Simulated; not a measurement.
**A frame of liquid Li2CO3 from 1100 K (120 atoms): geometry optimisation**

Wanted: the relaxed structure of a frame of liquid Li2CO3 from 1100 K (120 atoms) and its electronic structure.

Method: Kohn-Sham DFT, r2SCAN, PAW (set soft_2), plane waves.

## Step 1: Set-up

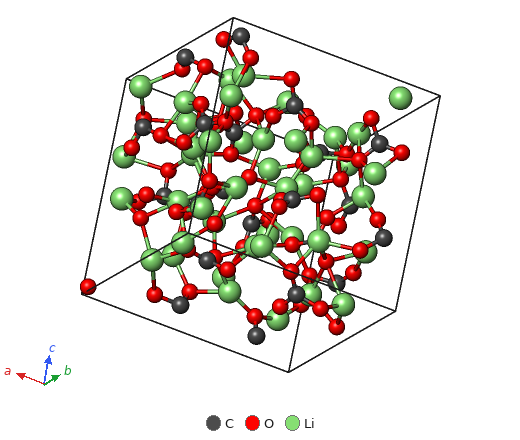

The starting structure, seen from a free direction (carbon dark grey, oxygen red, lithium green). Bonds to atoms that aren't drawn are left out. Some periodic images of atoms are drawn too.

The cell holds 120 atoms: 20 C, 60 O and 40 Li. Cell: a = 11.105 Å, b = 11.105 Å, c = 11.105 Å, α = 90.0°, β = 90.0°, γ = 90.0°. 40 Li+, 20 CO3 2- placed at random, at 1.79 g/cm³; overlaps pushed apart, then 10 ps at 1500 K with harmonic planar carbonate ions with charges +1 on C and -1 on O; Joung-Cheatham ions (J. Phys. Chem. B 112, 9020 (2008)); charges of ions scaled by 0.8. Snapshot after 20 ps at 1100 K and fixed volume. The starting density is a measured one.

What the set-up can't give: The network of bonds at the start is that of the classical potential that made the cell. Only the Γ point is sampled, in a cell whose shortest periodic width is 11 Å.

## Step 2: Single point at the start

The forces at the start show how far the geometry lies from a minimum of this functional.

The input, input.yaml:

```yaml
crystal:
  lattice:
    - [11.10465, 0.0, 0.0]
    - [0.0, 11.10465, 0.0]
    - [0.0, 0.0, 11.10465]
  atoms:
    - { symbol: C, position: [0.49024, 0.81837, 0.39216] }
    - { symbol: O, position: [0.56152, 0.86711, 0.31916] }
    - { symbol: O, position: [0.41153, 0.89266, 0.42016] }
    - { symbol: O, position: [0.49266, 0.71056, 0.41852] }
    - { symbol: C, position: [0.9336, 0.96586, 0.94675] }
    - { symbol: O, position: [0.88568, 0.00349, 0.85292] }
    - { symbol: O, position: [0.95829, 0.84898, 0.95661] }
    - { symbol: O, position: [0.99205, 0.03371, 0.02771] }
    - { symbol: C, position: [0.66938, 0.49657, 0.46055] }
    - { symbol: O, position: [0.75222, 0.56154, 0.42609] }
    - { symbol: O, position: [0.69535, 0.39066, 0.475] }
    - { symbol: O, position: [0.58342, 0.5349, 0.54257] }
    - { symbol: C, position: [0.24334, 0.58011, 0.35732] }
    - { symbol: O, position: [0.19932, 0.62618, 0.26433] }
    - { symbol: O, position: [0.23168, 0.61488, 0.45954] }
    - { symbol: O, position: [0.30751, 0.4857, 0.34335] }
    - { symbol: C, position: [0.59826, 0.12121, 0.06091] }
    - { symbol: O, position: [0.54774, 0.07326, 0.15438] }
    - { symbol: O, position: [0.53919, 0.13788, 0.96837] }
    - { symbol: O, position: [0.719, 0.11184, 0.06783] }
    - { symbol: C, position: [0.32901, 0.69174, 0.04557] }
    - { symbol: O, position: [0.22423, 0.72987, 0.00724] }
    - { symbol: O, position: [0.4036, 0.76043, 0.10561] }
    - { symbol: O, position: [0.34616, 0.58639, 0.013] }
    - { symbol: C, position: [0.01615, 0.35231, 0.3069] }
    - { symbol: O, position: [0.12179, 0.29783, 0.32051] }
    - { symbol: O, position: [0.99889, 0.46629, 0.32977] }
    - { symbol: O, position: [0.92782, 0.28847, 0.29769] }
    - { symbol: C, position: [0.00072, 0.28707, 0.69289] }
    - { symbol: O, position: [0.95025, 0.37414, 0.64875] }
    - { symbol: O, position: [0.99712, 0.2025, 0.62322] }
    - { symbol: O, position: [0.07597, 0.30777, 0.78165] }
    - { symbol: C, position: [0.63312, 0.39379, 0.77215] }
    - { symbol: O, position: [0.57424, 0.4523, 0.85526] }
    - { symbol: O, position: [0.73824, 0.45048, 0.75264] }
    - { symbol: O, position: [0.59239, 0.30908, 0.71077] }
    - { symbol: C, position: [0.09715, 0.9451, 0.3198] }
    - { symbol: O, position: [0.11389, 0.8812, 0.41654] }
    - { symbol: O, position: [0.1804, 0.91853, 0.2398] }
    - { symbol: O, position: [0.01702, 0.02596, 0.30089] }
    - { symbol: C, position: [0.8681, 0.73246, 0.25891] }
    - { symbol: O, position: [0.76966, 0.71143, 0.20853] }
    - { symbol: O, position: [0.96108, 0.73211, 0.1885] }
    - { symbol: O, position: [0.86945, 0.79902, 0.34601] }
    - { symbol: C, position: [0.57797, 0.84667, 0.78796] }
    - { symbol: O, position: [0.63586, 0.89128, 0.87712] }
    - { symbol: O, position: [0.62094, 0.74271, 0.75353] }
    - { symbol: O, position: [0.50659, 0.89258, 0.7188] }
    - { symbol: C, position: [0.90802, 0.71283, 0.6209] }
    - { symbol: O, position: [0.92255, 0.66411, 0.72189] }
    - { symbol: O, position: [0.96506, 0.66798, 0.52772] }
    - { symbol: O, position: [0.86202, 0.81814, 0.6181] }
    - { symbol: C, position: [0.39512, 0.2151, 0.48563] }
    - { symbol: O, position: [0.39668, 0.18559, 0.3831] }
    - { symbol: O, position: [0.44056, 0.32366, 0.52143] }
    - { symbol: O, position: [0.30853, 0.1827, 0.54198] }
    - { symbol: C, position: [0.19178, 0.91812, 0.72996] }
    - { symbol: O, position: [0.11446, 0.98882, 0.69739] }
    - { symbol: O, position: [0.23989, 0.85053, 0.65672] }
    - { symbol: O, position: [0.26217, 0.93829, 0.81717] }
    - { symbol: C, position: [0.26742, 0.21258, 0.01168] }
    - { symbol: O, position: [0.2746, 0.17052, 0.11186] }
    - { symbol: O, position: [0.29288, 0.31856, 0.99288] }
    - { symbol: O, position: [0.21905, 0.1499, 0.93057] }
    - { symbol: C, position: [0.2986, 0.55626, 0.75213] }
    - { symbol: O, position: [0.3191, 0.45463, 0.72268] }
    - { symbol: O, position: [0.18702, 0.57902, 0.78152] }
    - { symbol: O, position: [0.36796, 0.62735, 0.70942] }
    - { symbol: C, position: [0.75901, 0.0933, 0.51606] }
    - { symbol: O, position: [0.65181, 0.09345, 0.47867] }
    - { symbol: O, position: [0.76826, 0.09993, 0.62938] }
    - { symbol: O, position: [0.85431, 0.05543, 0.46675] }
    - { symbol: C, position: [0.63914, 0.40609, 0.17142] }
    - { symbol: O, position: [0.57697, 0.33093, 0.23088] }
    - { symbol: O, position: [0.57349, 0.48581, 0.13092] }
    - { symbol: O, position: [0.74566, 0.42669, 0.17818] }
    - { symbol: C, position: [0.9404, 0.43795, 0.99623] }
    - { symbol: O, position: [0.02297, 0.46592, 0.0702] }
    [... 36 atom lines left out ...]
    - { symbol: Li, position: [0.40895, 0.31975, 0.70315] }
    - { symbol: Li, position: [0.42249, 0.0053, 0.91177] }
    - { symbol: Li, position: [0.13969, 0.7346, 0.55722] }
    - { symbol: Li, position: [0.9381, 0.00192, 0.6599] }
    - { symbol: Li, position: [0.32033, 0.79168, 0.26841] }
    - { symbol: Li, position: [0.82439, 0.82049, 0.84535] }
kpoints:
  mp_grid: { grid: [1, 1, 1] }
hamiltonian:
  xc: r2scan
scf:
  occupations: { method: fermi_dirac, width: 0.025 }
output:
  forces: true
  stress: true
  populations: true
  dos:
    method: { smearing: { sigma: 0.1 } }
    de: 0.1
    projected: { site_lists: { C: [C], Li: [Li], O: [O] } }
  eigenvalues: true
```

Started as:

```
dft run input.yaml --threads 4 --pin off --max-ram 8192MiB --backend cpu --events-out ev --progress --plain --runs-dir out
```

Numbers of over 12 decimals in the logs are rounded to 6 here.

The program printed:

```text
Engine: dft, x86_64-unknown-linux-gnu
Pseudopotentials: kind: paw
Pseudopotential: C, paw, valence charge 4, recommended cutoff 500 eV (meta_gga), C.paw
Pseudopotential: O, paw, valence charge 6, recommended cutoff 500 eV (meta_gga), O.paw
Pseudopotential: Li, paw, valence charge 3, recommended cutoff 500 eV (meta_gga), Li.paw
Functional definition: r2SCAN
  parameter k0 = 0.174
  parameter k1 = 0.065
  parameter a1 = 4.9479
  exchange = r2scan_x(k0 = k0, k1 = k1, a1 = a1)
  correlation = r2scan_c
Crystal: 120 atoms, lattice volume = 1369.350 Å³
Basis set: ecut = 500 eV, 34697 PW (Γ), exchange–correlation on 324×324×324 points (64 copies of the dense FFT grid, shifted against one another)
Bands: 400, of which v1, the nominal top of the filled ones, is band 280 counted from 1 (279 counted from 0)
Symmetry: 1 space group operations
Space group: P1 (ITA 1), of the structure as read, at distance tolerance 1.1e-4 Å
k-points: 1
Non-local potential: C, projectors of the file, l = 0: 2, l = 1: 2, l = 2: 1
Non-local potential: O, projectors of the file, l = 0: 2, l = 1: 2, l = 2: 1
Non-local potential: Li, projectors of the file, l = 0: 3, l = 1: 2, l = 2: 1
PAW form: soft (Blöchl's): semilocal exchange-correlation on the pseudo side does not see the compensation charge
PAW frozen core: C, regenerated for the run's functional (the file was generated under x = pbe(κ = 0.804, μ = 0.219515), c = pbe(β = 0.066725))
PAW frozen core: O, regenerated for the run's functional (the file was generated under x = pbe(κ = 0.804, μ = 0.219515), c = pbe(β = 0.066725))
PAW one-centre angular grid: C, 302 points (default); XC on 239 of its mesh's 2573 points in the sphere
PAW one-centre angular grid: O, 302 points (default); XC on 160 Gauss nodes
PAW one-centre angular grid: Li, 302 points (default); XC on 327 of its mesh's 2665 points in the sphere
Initial density: superposition of atomic densities (neutral atoms: chi_scale 0, normalization atom), corrected by the library's trained network
Initial wavefunctions: pseudopotential atomic-orbital guess
Functional: x = r2scan, c = r2scan; τ floored in thin density (d = 2e-4 eV/Å³)
SCF iter   1: F=—  HF=-47400.141854 eV  |F-HF|=—  |Δ(HF+E_count)|=         —  Δρ=9.27e-3  dr2=1.09e0  dr2_τ=1.22e1  ethr=1.77e-3  ⟨swp⟩=6.0  Hψ=1713  notcnv=0  defer=50
preconditioner: auto → Resta (q_TF=auto, 2.351 Å⁻¹)  ε∞=2.7  [insulator: Δε(μ)=3.790 eV  Ē_g=16.103 eV  σ=0.025 eV  W_gap=1.00  n_scr=304 (ndim 8)  ℏωp=21.0 eV  f_vac=0.168  D(μ)=0.00/eV (n_scr^D=0)  ε∞_Penn≈2.7]
SCF iter   2: F=—  HF=-47402.231199 eV  |F-HF|=—  |Δ(HF+E_count)|=    2.09e0  Δρ=4.46e-3  dr2=1.26e-1  dr2_τ=3.88e-2  ethr=1.95e-4  ⟨swp⟩=2.0  Hψ=705  notcnv=0  defer=115
SCF iter   3: F=—  HF=-47402.219513 eV  |F-HF|=—  |Δ(HF+E_count)|=   1.17e-2  Δρ=1.64e-3  dr2=2.95e-2  dr2_τ=2.52e-3  ethr=2.26e-5  ⟨swp⟩=3.0  Hψ=474  notcnv=0  defer=115
SCF iter   4: F=—  HF=-47402.215953 eV  |F-HF|=—  |Δ(HF+E_count)|=   3.56e-3  Δρ=4.86e-4  dr2=3.52e-3  dr2_τ=4.79e-4  ethr=5.27e-6  ⟨swp⟩=2.0  Hψ=472  notcnv=0  defer=115
SCF iter   5: F=—  HF=-47402.215971 eV  |F-HF|=—  |Δ(HF+E_count)|=   1.78e-5  Δρ=2.34e-4  dr2=7.38e-4  dr2_τ=9.76e-5  ethr=6.29e-7  ⟨swp⟩=2.0  Hψ=522  notcnv=0  defer=115
SCF iter   6: F=—  HF=-47402.216011 eV  |F-HF|=—  |Δ(HF+E_count)|=   4.07e-5  Δρ=7.29e-5  dr2=8.26e-5  dr2_τ=7.29e-6  ethr=1.32e-7  ⟨swp⟩=2.0  Hψ=522  notcnv=0  defer=115
SCF iter   7: F=—  HF=-47402.219399 eV  |F-HF|=—  |Δ(HF+E_count)|=   3.39e-3  Δρ=3.99e-5  dr2=1.76e-5  dr2_τ=2.47e-6  ethr=1.47e-8  ⟨swp⟩=2.0  Hψ=679  notcnv=0  defer=115
SCF iter   8: F=—  HF=-47402.219399 eV  |F-HF|=—  |Δ(HF+E_count)|=   2.99e-7  Δρ=9.33e-6  dr2=1.29e-6  dr2_τ=1.52e-7  ethr=3.14e-9  ⟨swp⟩=2.0  Hψ=524  notcnv=0  defer=115
SCF iter   9: F=—  HF=-47402.219400 eV  |F-HF|=—  |Δ(HF+E_count)|=   1.22e-6  Δρ=4.30e-6  dr2=2.25e-7  dr2_τ=2.86e-8  ethr=2.31e-10  ⟨swp⟩=2.0  Hψ=511  notcnv=0  defer=115
SCF iter  10: F=-47402.219400 eV  HF=-47402.219400 eV  |F-HF|=1.31e-8  |Δ(HF+E_count)|=   9.27e-8  Δρ=2.30e-6  dr2=6.25e-8  dr2_τ=9.93e-9  ethr=1.79e-11  ⟨swp⟩=16.0  Hψ=2458  notcnv=0
SCF 1 converged in 10 iterations: F = -47402.219400 eV  dr2 = 6.25e-8
  greatest PAW one-centre occupation: 0.999 electrons in one spin orbital (limit 2), on the Li atom at site 95 (counted from 0), in its partial waves of l = 0
SCF converged after 10 iterations
Free energy (F): -47402.219400 eV
Harris-Foulkes:  -47402.219400 eV  (|F-HF|=1.31e-8)
Internal energy: -47402.219400 eV  (E = F + TS)
E sigma→0 (E₀):  -47402.219400 eV
Fermi energy:    3.835611 eV
--- Per-component energies (eV) ---
  E_band       = -6753.415320
  E_kinetic    = 13388.987833
  E_local      = -41885.677237  (includes V_loc(G=0)·N_el)
  E_nonlocal   = 2084.919335
  E_hartree    = 15216.196856
  E_xc         = -5762.464866
  E_vxc        = -8289.160858  (∫ρ·V_xc dr)
  E_paw        = -12528.232799  (= ΣΔE_a)
  E_vpaw       = -3040.053351  (= ΣTr[D̂ρ^β])
  E_aug_tail   = 0.058951  (compensation charges beyond the density's cutoff)
  E_vtau       = 555.129906  (kinetic-family band-sum trace: ∫τ·v_τ [+ j·A + Jᵃ·Aᵃ] dr)
  E_ewald      = -17913.595543
  E_core_change = -2.411930  (= ΣΔE_core)
  E_smearing   = -0.000000  (= −TS)
  E_closure    = -0.000000  (closes the sum)
  Σ components = -47402.219400   (vs F -47402.219400, Δ=0.00e0)
--- Forces (eV/Å), atoms counted from 1 ---
  atom   1  C      0.02981522     0.49964190    -1.33272109
  atom   2  O      4.69346464     0.34779455    -3.21453816
  atom   3  O     -4.64834507     1.85010439     2.81858166
  atom   4  O      0.10453643    -1.75966470     0.85638420
  atom   5  C      4.25091750    -1.96438518     1.49529453
  atom   6  O     -1.50212523     1.56380531    -0.59567003
  atom   7  O     -1.13301889     1.34166418     0.09348829
  atom   8  O     -1.54769150    -0.28524225    -0.93693352
  atom   9  C     -3.49166483     1.40704822     8.31748845
  atom  10  O      1.54910572     4.09276035    -2.27876277
  atom  11  O      0.93802668    -5.88656780    -1.53686819
  atom  12  O      0.85179076     0.32820774    -2.97214137
  atom  13  C      1.75288924    -2.45161989    -1.39149450
  atom  14  O     -1.59991982     1.84606717    -2.13676564
[...]
atom 119  Li    -0.98407732    -0.07714130    -0.24242191
  atom 120  Li    -0.46792312    -0.75112619    -0.70955014
  max |Σ_I F_I| component: 1.71e-4 eV/Å
--- Stress (GPa, compression-positive) ---
        2.608746      -1.337348      -0.855902
       -1.337340       6.096372      -0.618662
       -0.855911      -0.618670       4.201523
  P = ⅓ Tr σ = 4.3022 GPa (43.022 kbar)
--- Band table (eV) ---
  k-point 0: bands = ["-45.1220", "-44.9972", "-44.9004", "-44.8425", [... 384 levels ...], "13.6502", "13.6764", "13.7735", "13.8317", "13.8574", "13.8754", "13.9332", "13.9951", "14.0128", "14.0796", "14.1486", "14.1783"]
--- Löwdin populations: 120 sites ---
  site symbol       q [e]
     0      C      3.3357
     1      O      6.7134
     2      O      6.6764
[...]
119     Li      2.2142
  spilling = 0.009964 (of n_electrons = 560.000000)
```

The job ended after 29 s (4 threads of Intel Xeon Platinum 8488C (Sapphire Rapids), shared host; peak memory 3.7 GiB).

Numbers from this run:

```yaml
free_energy: -47402.2194 eV
free_energy_per_atom: -395.0185 eV/atom
scf_cycles: 10
pressure: 4.302 GPa
r_m_s_force_component: 2.178 eV/Å
longest_force: 9.466 eV/Å
fermi_energy: 3.836 eV
spacing_of_highest_filled_and_lowest_empty_level: 3.431 eV
spilling_of_the_projection: 0.009964
```

The r.m.s. force component of 2.2 eV/Å and the pressure of 4.3 GPa set the starting point.

Length of the force by element:

```csv
element,coordination,atoms,mean length of the force (eV/Å),spread,least,most
C,all,20,4.69,2.00,1.13,9.13
Li,all,40,0.645,0.257,0.147,1.29
O,all,60,3.75,2.33,0.384,9.47
```

[end of part 1 of 3]

[Logs are printed without paths, hosts, clocks, repeated set-up lines and the standing remarks that a program may print on its own settings, such as how far it seeks lower states.]

[Hosts, paths, dates, database ids (printed as entryN), source tags and the programs' standing remarks are cut or masked in the printed files.]
